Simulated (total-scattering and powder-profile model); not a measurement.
# How small crystallites broaden the lines of Ba₂VSi₂O₈

Ba₂VSi₂O₈ in the tetragonal space group P4bm, a = 8.483 Å and c = 5.250 Å. The lines were simulated for X-rays of 0.7293 Å with everything equal but the crystallites: large ones, ones of 8 nm and 5 nm, and ones with a microstrain of 0.2 %. The left panel shows the shape that the simulation gives one line, without its neighbours; the right one shows the widths of all lines.

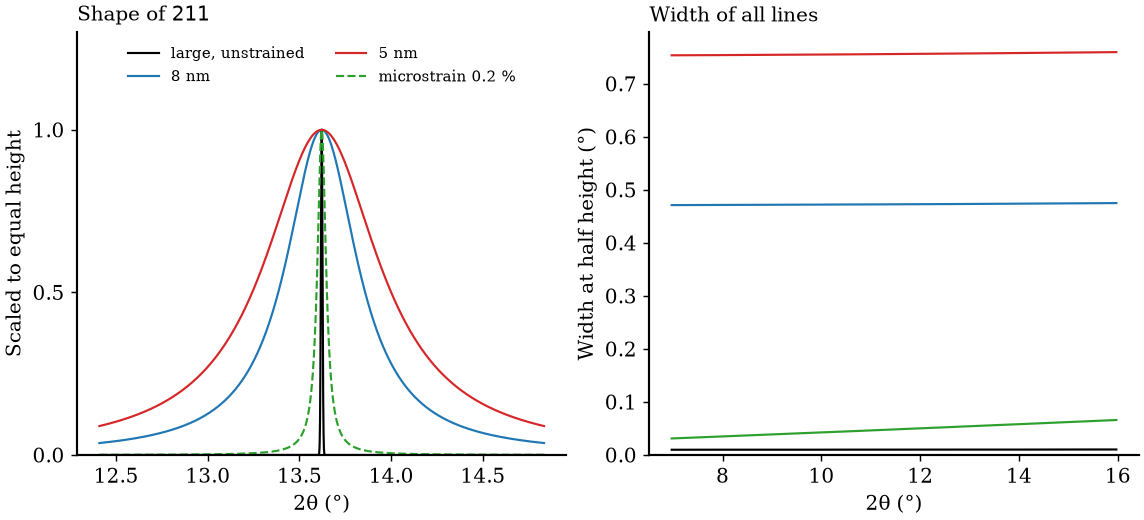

(211) at 13.6° is 0.010° wide for large, unstrained crystallites, which is the instrument's share, and 0.758° for crystallites of 5 nm. Scherrer's formula D = 0.9λ/(β cos θ), with the difference of 0.748° as β, gives 5.1 nm, close to the 5 nm put in. Microstrain, a spread of the lattice constants, broadens lines by 4ε tan θ and so acts most at high angles (0.031° to 0.066° wide over this range at 0.2 %), while the size broadens them by 1/cos θ, nearly evenly at low angles. That difference tells the two apart.
